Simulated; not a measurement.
**Geometry relaxation, with input and output: C₂H₁₀OSi (part 1 of 2)**

C₂H₁₀OSi, computed with RKS PBE0-D4/def2-SVP.

The input holds or restrains some coordinates. Figures and captions count atoms from 1; the log counts them from 0 in places.

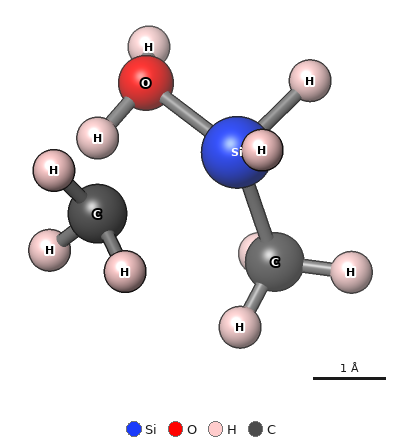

The input geometry (ball-and-stick view, seen at a tilt). Bond lengths as drawn: C–H 1.08 to 1.10 Å, C–Si 1.90 Å, H–O 0.97 to 1.12 Å, H–Si 1.47 to 1.50 Å and O–Si 1.83 Å.

The input
```yaml
crystal:
  periodic: [false, false, false]
  atoms:
    - {symbol: Si, position_ang: [-0.822600, 0.191500, -0.305100]}
    - {symbol: O, position_ang: [-0.140100, 1.614800, 0.626500]}
    - {symbol: H, position_ang: [-1.096300, 0.075300, -1.743400]}
    - {symbol: H, position_ang: [-2.192000, 0.636900, 0.120800]}
    - {symbol: C, position_ang: [-0.654900, -1.417800, 0.689600]}
    - {symbol: H, position_ang: [0.819100, 1.224500, 0.210900]}
    - {symbol: C, position_ang: [1.322800, 0.286600, -0.795300]}
    - {symbol: H, position_ang: [-0.428600, 2.041100, 1.445600]}
    - {symbol: H, position_ang: [-1.547100, -2.017700, 0.556300]}
    - {symbol: H, position_ang: [0.191200, -2.020500, 0.381800]}
    - {symbol: H, position_ang: [-0.554200, -1.225400, 1.753600]}
    - {symbol: H, position_ang: [1.354900, -0.604700, -1.419900]}
    - {symbol: H, position_ang: [2.120500, 0.116800, -0.063000]}
    - {symbol: H, position_ang: [1.627200, 1.098900, -1.458500]}
basis:
  gaussian: {orbitals: def2-SVP}
hamiltonian: {xc: pbe0, dispersion: d4}
relax: {f_tol: 0.04, max_steps: 150, escape_saddle: false, constraints: [{distance: [0, 6]}, {distance: [1, 5]}, {distance: [0, 1]}, {distance: [5, 6]}]}
```

Launch command:
```bash
dft run in.yaml --threads 8 --pin off --events-out ev --progress --plain --max-ram 19148MiB
```

Log
```
Functional definition: PBE0
  name "PBE0"
  cite "Adamo & Barone, J. Chem. Phys. 110, 6158 (1999) doi:10.1063/1.478522"
  cite "Perdew, Burke & Ernzerhof, Phys. Rev. Lett. 77, 3865 (1996) doi:10.1103/PhysRevLett.77.3865"
  parent pbe
  parameter a = 0.25
  parameter kappa = 0.804
  parameter beta = 0.06672455060314922
  exchange = (1 - a)*pbe_x(kappa = kappa, mu = beta*pi^2/3) + a*exact_x
  correlation = pbe_c(beta = beta)
1190 factors; integrals over basis functions are off by at most 5.7e-4 eV
mean field evaluation 1: about -12136.9747 eV, gradient 6.4e1 eV
mean field evaluation 2: about -12133.7282 eV, gradient 7.2e1 eV
mean field evaluation 4: about -12146.0040 eV, gradient 3.1e0 eV
mean field evaluation 8: about -12146.0289 eV, gradient 1.1e-1 eV
mean field evaluation 16: about -12146.0289 eV, gradient 1.1e-5 eV
mean field -12146.02891883 eV, -446.3583298929 hartree, gradient 1.1e-5 eV, S^2 0.000000; 0 other end points of the search recorded, 0 dependent functions left out
the calculation of the forces begins
reference -12146.02894688 eV, -446.3583309237 hartree; 22, 22 occupied and 88, 88 virtual orbitals, 1190 factors
relax step   1: F+E_penalty+E_count = -12146.24422708 eV  Δ(F+E_penalty+E_count) = +0.000e0 eV  max|allowed force component| = 9.221e-1 eV/Å  Δτ_max = 0.0000 Å  (25 SCF iters, accepted)
  distance Si 0 - C 6 held at 2.202744 Å   reaction = +4.6968e-2 eV/Å
  distance O 1 - H 5 held at 1.115850 Å   reaction = +3.3086e-1 eV/Å
  distance Si 0 - O 1 held at 1.832885 Å   reaction = -2.9816e-1 eV/Å
  distance H 5 - C 6 held at 1.464858 Å   reaction = +2.9438e-2 eV/Å
these checks for a lower state are left out or cut short: starts, cluster_reference, orbital_swaps, neighbouring_geometries, increment
1190 factors; integrals over basis functions are off by at most 6.4e-4 eV
mean field -12146.13061016 eV, -446.3620669802 hartree, gradient 5.5e-5 eV, S^2 0.000000; 0 other end points of the search recorded, 0 dependent functions left out
the calculation of the forces begins
reference -12146.13063824 eV, -446.3620680124 hartree; 22, 22 occupied and 88, 88 virtual orbitals, 1190 factors
relax step   2: F+E_penalty+E_count = -12146.34537285 eV  Δ(F+E_penalty+E_count) = -1.011e-1 eV  max|allowed force component| = 2.141e-1 eV/Å  Δτ_max = 0.1262 Å  (24 SCF iters, accepted)
  distance Si 0 - C 6 held at 2.202744 Å   reaction = -3.9231e-1 eV/Å
  distance O 1 - H 5 held at 1.115850 Å   reaction = -1.6434e-1 eV/Å
  distance Si 0 - O 1 held at 1.832885 Å   reaction = -4.0159e-1 eV/Å
  distance H 5 - C 6 held at 1.464858 Å   reaction = -7.7801e-2 eV/Å
these checks for a lower state are left out or cut short: starts, cluster_reference, orbital_swaps, neighbouring_geometries, increment
1190 factors; integrals over basis functions are off by at most 6.7e-4 eV
mean field -12146.15005806 eV, -446.3627816777 hartree, gradient 4.0e-5 eV, S^2 0.000000; 0 other end points of the search recorded, 0 dependent functions left out
the calculation of the forces begins
reference -12146.15008605 eV, -446.3627827061 hartree; 22, 22 occupied and 88, 88 virtual orbitals, 1190 factors
relax step   3: F+E_penalty+E_count = -12146.36515154 eV  Δ(F+E_penalty+E_count) = -1.978e-2 eV  max|allowed force component| = 3.779e-1 eV/Å  Δτ_max = 0.1361 Å  (24 SCF iters, accepted)
  distance Si 0 - C 6 held at 2.202744 Å   reaction = -6.3930e-1 eV/Å
  distance O 1 - H 5 held at 1.115850 Å   reaction = -5.5859e-1 eV/Å
  distance Si 0 - O 1 held at 1.832885 Å   reaction = -3.5803e-1 eV/Å
  distance H 5 - C 6 held at 1.464858 Å   reaction = -8.4734e-2 eV/Å
these checks for a lower state are left out or cut short: starts, cluster_reference, orbital_swaps, neighbouring_geometries, increment
1190 factors; integrals over basis functions are off by at most 6.8e-4 eV
mean field -12146.16355955 eV, -446.3632778481 hartree, gradient 3.0e-5 eV, S^2 0.000000; 0 other end points of the search recorded, 0 dependent functions left out
the calculation of the forces begins
reference -12146.16358750 eV, -446.3632788751 hartree; 22, 22 occupied and 88, 88 virtual orbitals, 1190 factors
relax step   4: F+E_penalty+E_count = -12146.37833558 eV  Δ(F+E_penalty+E_count) = -1.318e-2 eV  max|allowed force component| = 1.972e-1 eV/Å  Δτ_max = 0.0448 Å  (24 SCF iters, accepted)
  distance Si 0 - C 6 held at 2.202744 Å   reaction = -6.3958e-1 eV/Å
  distance O 1 - H 5 held at 1.115850 Å   reaction = -5.8002e-1 eV/Å
  distance Si 0 - O 1 held at 1.832885 Å   reaction = -3.0467e-1 eV/Å
  distance H 5 - C 6 held at 1.464858 Å   reaction = +5.0095e-2 eV/Å
these checks for a lower state are left out or cut short: starts, cluster_reference, orbital_swaps, neighbouring_geometries, increment
1190 factors; integrals over basis functions are off by at most 6.8e-4 eV
mean field evaluation 32: about -12146.1471 eV, gradient 2.1e0 eV
mean field -12146.17131959 eV, -446.3635630245 hartree, gradient 3.0e-5 eV, S^2 0.000000; 0 other end points of the search recorded, 0 dependent functions left out
the calculation of the forces begins
reference -12146.17134743 eV, -446.3635640476 hartree; 22, 22 occupied and 88, 88 virtual orbitals, 1190 factors
relax step   5: F+E_penalty+E_count = -12146.38602758 eV  Δ(F+E_penalty+E_count) = -7.692e-3 eV  max|allowed force component| = 7.246e-2 eV/Å  Δτ_max = 0.0438 Å  (24 SCF iters, accepted)
  distance Si 0 - C 6 held at 2.202744 Å   reaction = -5.9142e-1 eV/Å
  distance O 1 - H 5 held at 1.115850 Å   reaction = -6.0308e-1 eV/Å
  distance Si 0 - O 1 held at 1.832885 Å   reaction = -2.4399e-1 eV/Å
  distance H 5 - C 6 held at 1.464858 Å   reaction = +1.8174e-1 eV/Å
these checks for a lower state are left out or cut short: starts, cluster_reference, orbital_swaps, neighbouring_geometries, increment
1190 factors; integrals over basis functions are off by at most 6.7e-4 eV
mean field -12146.17226400 eV, -446.3635977306 hartree, gradient 3.0e-5 eV, S^2 0.000000; 0 other end points of the search recorded, 0 dependent functions left out
the calculation of the forces begins
reference -12146.17229168 eV, -446.3635987481 hartree; 22, 22 occupied and 88, 88 virtual orbitals, 1190 factors
relax step   6: F+E_penalty+E_count = -12146.38725459 eV  Δ(F+E_penalty+E_count) = -1.227e-3 eV  max|allowed force component| = 7.081e-2 eV/Å  Δτ_max = 0.0637 Å  (23 SCF iters, accepted)
  distance Si 0 - C 6 held at 2.202744 Å   reaction = -5.7387e-1 eV/Å
  distance O 1 - H 5 held at 1.115850 Å   reaction = -6.8096e-1 eV/Å
  distance Si 0 - O 1 held at 1.832885 Å   reaction = -2.9608e-1 eV/Å
  distance H 5 - C 6 held at 1.464858 Å   reaction = +1.6450e-1 eV/Å
these checks for a lower state are left out or cut short: starts, cluster_reference, orbital_swaps, neighbouring_geometries, increment
1190 factors; integrals over basis functions are off by at most 6.7e-4 eV
mean field -12146.17551622 eV, -446.3637172477 hartree, gradient 2.9e-5 eV, S^2 0.000000; 0 other end points of the search recorded, 0 dependent functions left out
the calculation of the forces begins
reference -12146.17554385 eV, -446.3637182630 hartree; 22, 22 occupied and 88, 88 virtual orbitals, 1190 factors
relax step   7: F+E_penalty+E_count = -12146.39045392 eV  Δ(F+E_penalty+E_count) = -3.199e-3 eV  max|allowed force component| = 3.536e-2 eV/Å  Δτ_max = 0.0240 Å  (24 SCF iters, accepted)
```

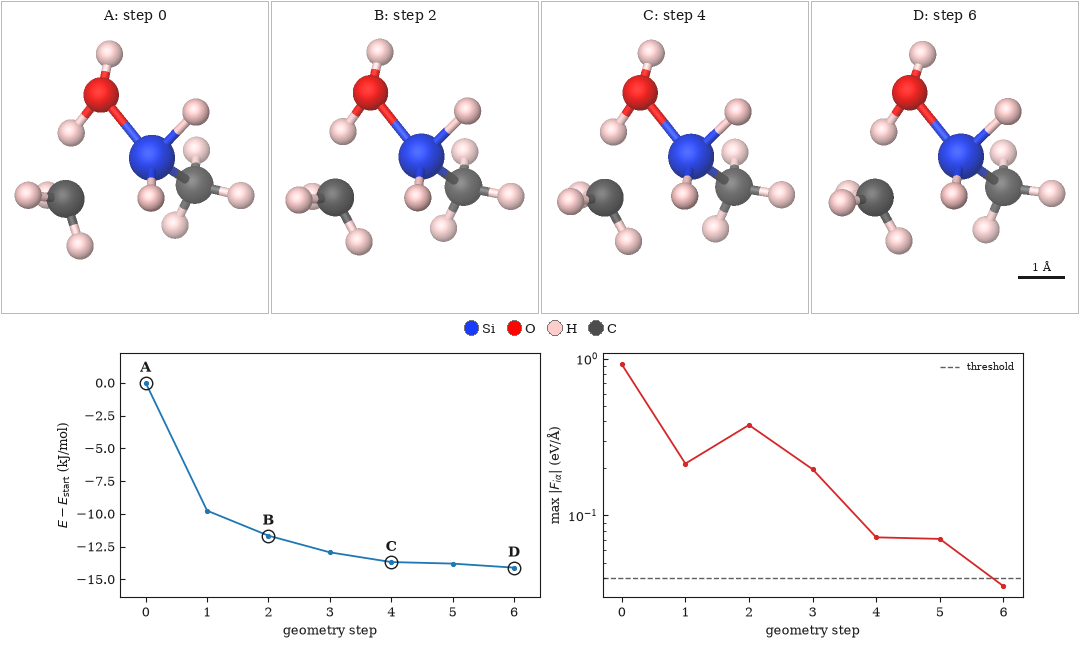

Frames of the restrained relaxation (ball-and-stick view, seen at a tilt) above the curves, on which the letters mark them (the first geometry is step 0 here and step 1 in the log).

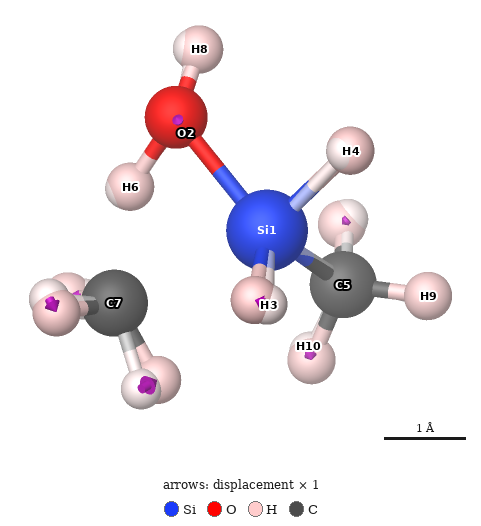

Start (faint) and end (solid) with the displacements as pink arrows, at true length (ball-and-stick view, seen at a tilt). The two geometries are laid on each other by the best rigid fit. Over 6 geometry steps the energy falls by 14.1 kJ/mol. The largest force component goes from 0.92 to 0.035 eV/Å. The largest move after the best rigid fit is that of H12, 0.31 Å. Largest moves by element: H 0.31 Å, O 0.10 Å, C 0.06 Å, Si 0.05 Å. Among the contacts that change: Si1–H3 1.469 → 1.496 Å, Si1–H4 1.502 → 1.528 Å, C5–H11 1.086 → 1.103 Å, C5–H10 1.083 → 1.099 Å. Among the angles that change: O2–Si1–H3 128.9° → 121.0°, Si1–O2–H8 131.4° → 123.5°, O2–Si1–C5 111.0° → 117.2°. (Atoms are counted from 1 in the order of the input.)

```
  distance Si 0 - C 6 held at 2.202744 Å   reaction = -5.5319e-1 eV/Å
  distance O 1 - H 5 held at 1.115850 Å   reaction = -6.9570e-1 eV/Å
  distance Si 0 - O 1 held at 1.832885 Å   reaction = -2.8497e-1 eV/Å
  distance H 5 - C 6 held at 1.464858 Å   reaction = +1.4866e-1 eV/Å
1190 factors; integrals over basis functions are off by at most 6.7e-4 eV
mean field -12146.17551622 eV, -446.3637172477 hartree, gradient 2.9e-5 eV, S^2 0.000000; 1 other end points of the search recorded, 0 dependent functions left out
the calculation of the forces begins
reference -12146.17554385 eV, -446.3637182630 hartree; 22, 22 occupied and 88, 88 virtual orbitals, 1190 factors
Total energy: -12146.39048155 eV, -446.3716170777 hartree
Atom 0 at    -0.800447     0.213295    -0.272414 Å, force    -0.626715    -0.257109    -0.001042 eV/Å
Atom 1 at    -0.170735     1.705593     0.585476 Å, force    -0.499368     0.554970     0.348603 eV/Å
Atom 2 at    -0.992414     0.200903    -1.755535 Å, force    -0.016567    -0.006182    -0.002103 eV/Å
Atom 3 at    -2.210678     0.601574     0.169615 Å, force    -0.011983     0.007183    -0.014309 eV/Å
Atom 4 at    -0.644145    -1.432146     0.634540 Å, force    -0.010513     0.017262     0.019576 eV/Å
```

The PBE0-D4/def2-SVP run behind this (14 atoms in its input) took 8 s of wall time on 8 threads of Arm Neoverse V1. The host was shared, and the program was a development build.
